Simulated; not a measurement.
# CdO: a two-dimensional strain map, part 2 of 2

The task, for CdO: map the energy over biaxial and axial strain.

DFT LDA, scalar-relativistic, plane waves, PAW. Earlier steps stand in the parts before.

## Step 14: At p = -0.050, q = 0.025

The input, input.yaml:

```yaml
crystal:
  lattice:
    - [0.0, 2.2307425, 2.40685375]
    - [2.2307425, 0.0, 2.40685375]
    - [2.2307425, 2.2307425, 0.0]
  atoms:
    - { symbol: Cd, position: [0.0, 0.0, 0.0] }
    - { symbol: O, position: [0.5, 0.5, 0.5] }
basis:
  ecutwfc: 420
kpoints:
  mp_grid: { grid: [18, 18, 18] }
hamiltonian:
  xc: lda
scf:
  occupations: { method: gaussian, width: 0.15 }
output:
  forces: true
  stress: true
  eigenvalues: true
```

Started as:

```bash
> dft run input.yaml --threads 1 --pin off --max-ram 1228MiB --backend cpu --events-out ev --progress --plain --runs-dir out
```

Output, cut to the lines that bear on the results:

```text
Warning: RAYON_NUM_THREADS=1 ignored (pool sized by the plan → 1); use --threads N
[...]
Pseudopotentials: kind: paw
Pseudopotential: Cd, paw, valence charge 20, recommended cutoff 420 eV (normal), Cd.paw
Pseudopotential: O, paw, valence charge 6, recommended cutoff 420 eV (normal), O.paw
Functional definition: SPW92
[...]
Crystal: 2 atoms, lattice volume = 23.954 Å³
Basis set: ecut = 420 eV, 493 PW (Γ)
Bands: 17, of which v1, the nominal top of the filled ones, is band 13 counted from 1 (12 counted from 0)
Symmetry: 16 space group operations
Space group: I4/mmm (ITA 139), of the structure as read, at distance tolerance 2.9e-5 Å
k-points: 480 of 5832
[...]
SCF iter   1: F=—  HF=-8672.696968 eV  |F-HF|=—  |Δ(HF+E_count)|=         —  Δρ=1.88e-2  dr2=7.05e-2  ethr=1.77e-3  ⟨swp⟩=4.3  Hψ=34209  notcnv=0
[...]
SCF iter   6: F=-8672.676152 eV  HF=-8672.676152 eV  |F-HF|=1.79e-9  |Δ(HF+E_count)|=   1.66e-7  Δρ=4.13e-6  dr2=3.28e-9  ethr=2.08e-10  ⟨swp⟩=5.0  Hψ=32265  notcnv=0
[...]
SCF converged after 6 iterations
Free energy (F): -8672.676152 eV
[...]
E sigma→0 (E₀):  -8672.675675 eV
Entropy (-TS):   -0.000953 eV (-0.477 meV/atom)
Fermi energy:    14.322731 eV
[...]
--- Forces (eV/Å), atoms counted from 1 ---
  atom   1  Cd    -0.00000000     0.00000000     0.00000000
  atom   2  O      0.00000000     0.00000000     0.00000000
[...]
--- Stress (GPa, compression-positive) ---
       12.337481       0.000000       0.000000
        0.000000      12.337481       0.000000
        0.000000       0.000000       0.837078
  P = ⅓ Tr σ = 8.5040 GPa (85.040 kbar)
--- Band table (eV; the first three rows and the last of 480) ---
  k-point 0: bands = ["-86.2521", "-47.4584", "-47.4046", "-47.4046", "-3.8469", "6.9631", "7.2005", "7.2005", "7.3729", "7.5670", "12.1041", "12.1041", "12.4133", "13.6977", "28.3961", "31.4328", "31.4721"]
[...]
```

Wall time 9.9 s (1 thread of an Arm CPU, shared host); peak memory 0.42 GiB.

## Step 15: At p = -0.025, q = -0.050

input.yaml: that of step 14 with these lines changed.

```diff
@@ -2,5 +2,5 @@
   lattice:
-    - [0.0, 2.2307425, 2.40685375]
-    - [2.2307425, 0.0, 2.40685375]
-    - [2.2307425, 2.2307425, 0.0]
+    - [0.0, 2.28944625, 2.2307425]
+    - [2.28944625, 0.0, 2.2307425]
+    - [2.28944625, 2.28944625, 0.0]
   atoms:
```

Started as:

```bash
> dft run input.yaml --threads 1 --pin off --max-ram 1228MiB --backend cpu --events-out ev --progress --plain --runs-dir out
```

Output, cut to the lines that bear on the results:

```text
Warning: RAYON_NUM_THREADS=1 ignored (pool sized by the plan → 1); use --threads N
[...]
Pseudopotentials: kind: paw
Pseudopotential: Cd, paw, valence charge 20, recommended cutoff 420 eV (normal), Cd.paw
Pseudopotential: O, paw, valence charge 6, recommended cutoff 420 eV (normal), O.paw
Functional definition: SPW92
[...]
Crystal: 2 atoms, lattice volume = 23.385 Å³
Basis set: ecut = 420 eV, 459 PW (Γ)
Bands: 17, of which v1, the nominal top of the filled ones, is band 13 counted from 1 (12 counted from 0)
Symmetry: 16 space group operations
Space group: I4/mmm (ITA 139), of the structure as read, at distance tolerance 2.9e-5 Å
k-points: 480 of 5832
[...]
SCF iter   1: F=—  HF=-8672.700865 eV  |F-HF|=—  |Δ(HF+E_count)|=         —  Δρ=1.86e-2  dr2=6.68e-2  ethr=1.77e-3  ⟨swp⟩=4.3  Hψ=34263  notcnv=0
[...]
SCF iter   6: F=-8672.680865 eV  HF=-8672.680865 eV  |F-HF|=1.06e-10  |Δ(HF+E_count)|=   1.19e-8  Δρ=2.67e-6  dr2=7.16e-10  ethr=7.25e-11  ⟨swp⟩=2.0  Hψ=27377  notcnv=0
[...]
SCF converged after 6 iterations
Free energy (F): -8672.680865 eV
[...]
E sigma→0 (E₀):  -8672.680458 eV
Entropy (-TS):   -0.000814 eV (-0.407 meV/atom)
Fermi energy:    14.697590 eV
[...]
--- Forces (eV/Å), atoms counted from 1 ---
  atom   1  Cd     0.00000000     0.00000000     0.00000000
  atom   2  O      0.00000000    -0.00000000    -0.00000000
[...]
--- Stress (GPa, compression-positive) ---
       10.350888       0.000000       0.000000
        0.000000      10.350888       0.000000
        0.000000       0.000000      15.061642
  P = ⅓ Tr σ = 11.9211 GPa (119.211 kbar)
--- Band table (eV; the first three rows and the last of 480) ---
  k-point 0: bands = ["-85.7422", "-46.9195", "-46.9195", "-46.9037", "-3.4825", "7.5644", "7.5644", "7.6449", "7.9363", "7.9989", "12.5778", "12.7020", "12.7020", "14.2380", "28.8677", "32.1253", "32.1557"]
[...]
```

It took 9.1 s on 1 thread of an Arm CPU, shared host; peak memory 0.42 GiB.

## Step 16: Point p = -0.025, q = 0.000

input.yaml: that of step 15 with these lines changed.

```diff
@@ -2,4 +2,4 @@
   lattice:
-    - [0.0, 2.28944625, 2.2307425]
-    - [2.28944625, 0.0, 2.2307425]
+    - [0.0, 2.28944625, 2.34815]
+    - [2.28944625, 0.0, 2.34815]
     - [2.28944625, 2.28944625, 0.0]
```

Started as:

```bash
> dft run input.yaml --threads 1 --pin off --max-ram 1228MiB --backend cpu --events-out ev --progress --plain --runs-dir out
```

Output, cut to the lines that bear on the results:

```text
Warning: RAYON_NUM_THREADS=1 ignored (pool sized by the plan → 1); use --threads N
[...]
Pseudopotentials: kind: paw
Pseudopotential: Cd, paw, valence charge 20, recommended cutoff 420 eV (normal), Cd.paw
Pseudopotential: O, paw, valence charge 6, recommended cutoff 420 eV (normal), O.paw
Functional definition: SPW92
[...]
Crystal: 2 atoms, lattice volume = 24.616 Å³
Basis set: ecut = 420 eV, 491 PW (Γ)
Bands: 17, of which v1, the nominal top of the filled ones, is band 13 counted from 1 (12 counted from 0)
Symmetry: 16 space group operations
Space group: I4/mmm (ITA 139), of the structure as read, at distance tolerance 2.9e-5 Å
k-points: 480 of 5832
[...]
SCF iter   1: F=—  HF=-8672.754764 eV  |F-HF|=—  |Δ(HF+E_count)|=         —  Δρ=1.91e-2  dr2=7.61e-2  ethr=1.77e-3  ⟨swp⟩=4.3  Hψ=34279  notcnv=0
[...]
SCF iter   6: F=-8672.732843 eV  HF=-8672.732843 eV  |F-HF|=1.86e-10  |Δ(HF+E_count)|=   1.01e-8  Δρ=2.97e-6  dr2=9.92e-10  ethr=1.78e-10  ⟨swp⟩=2.0  Hψ=27965  notcnv=0
[...]
SCF converged after 6 iterations
Free energy (F): -8672.732843 eV
[...]
E sigma→0 (E₀):  -8672.732366 eV
Entropy (-TS):   -0.000953 eV (-0.477 meV/atom)
Fermi energy:    13.545642 eV
[...]
--- Forces (eV/Å), atoms counted from 1 ---
  atom   1  Cd    -0.00000000     0.00000000    -0.00000000
  atom   2  O      0.00000000    -0.00000000     0.00000000
[...]
--- Stress (GPa, compression-positive) ---
        3.002755       0.000000       0.000000
        0.000000       3.002755       0.000000
        0.000000       0.000000      -0.082321
  P = ⅓ Tr σ = 1.9744 GPa (19.744 kbar)
--- Band table (eV; the first three rows and the last of 480) ---
  k-point 0: bands = ["-86.8107", "-47.9896", "-47.9731", "-47.9731", "-4.1696", "6.5564", "6.6280", "6.6280", "6.9111", "6.9703", "11.7201", "11.7201", "11.8325", "12.9824", "27.7506", "30.6438", "30.6438"]
[...]
```

Wall time 9.4 s (1 thread of an Arm CPU, shared host); peak memory 0.43 GiB.

## Step 17: All points together

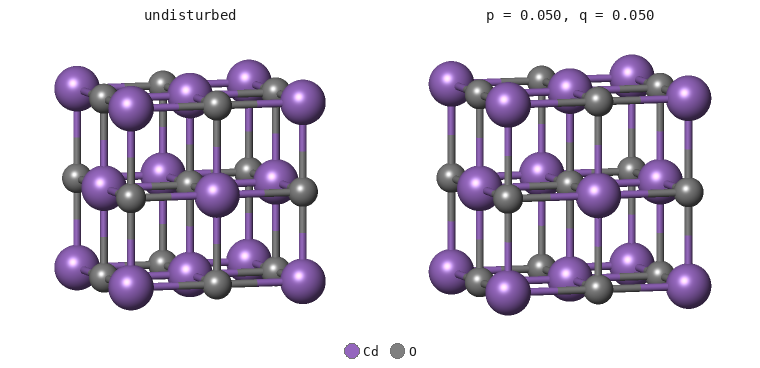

The undisturbed cell and the costliest point of the scan, at one scale, with neighbouring cells.

Energy above the undisturbed cell in meV/atom; points alike by symmetry are filled in, and a dash was not computed:

```csv
p \ q,-0.050,-0.025,0.000,0.025,0.050
-0.050,81.5,46.7,28.0,21.4,24.0
-0.025,19.0,–,-7.0,–,–
0.000,-0.2,–,0.0,–,39.0
0.025,–,–,–,–,–
0.050,49.3,–,96.8,–,174.8
```

Pressure in GPa:

| p \ q | -0.050 | -0.025 | 0.000 | 0.025 | 0.050 |
| --- | --- | --- | --- | --- | --- |
| -0.050 | 24.3 | 17.9 | 12.7 | 8.5 | 5.1 |
| -0.025 | 11.9 | – | 2.0 | – | – |
| 0.000 | 2.6 | – | -5.9 | – | -11.2 |
| 0.025 | – | – | – | – | – |
| 0.050 | -9.3 | – | -15.7 | – | -19.4 |

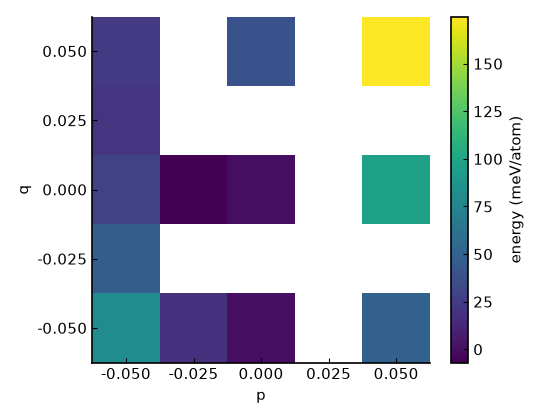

The energy map; blank cells were not computed.

## Step 18: Summary of results

This closing draws on all 2 parts.

```
                         quantity                                      value
                    highest point  174.8 meV/atom at (p, q) = (0.050, 0.050)
lowest point away from the origin           -7.0 meV/atom at (-0.025, 0.000)
```

What this shows: Of the points run, the lowest is (-0.025, 0.000), 7.0 meV/atom below the undisturbed cell, which was taken as given and not relaxed at this level. At |p| = |q| = 0.050, points where p and q have the same sign cost 128.2 meV/atom on average, those of opposite sign 36.6: stretching in the plane is cheaper with a contraction along z. Spin polarisation is off in the runs that give these values; a magnetic solution could lie lower.
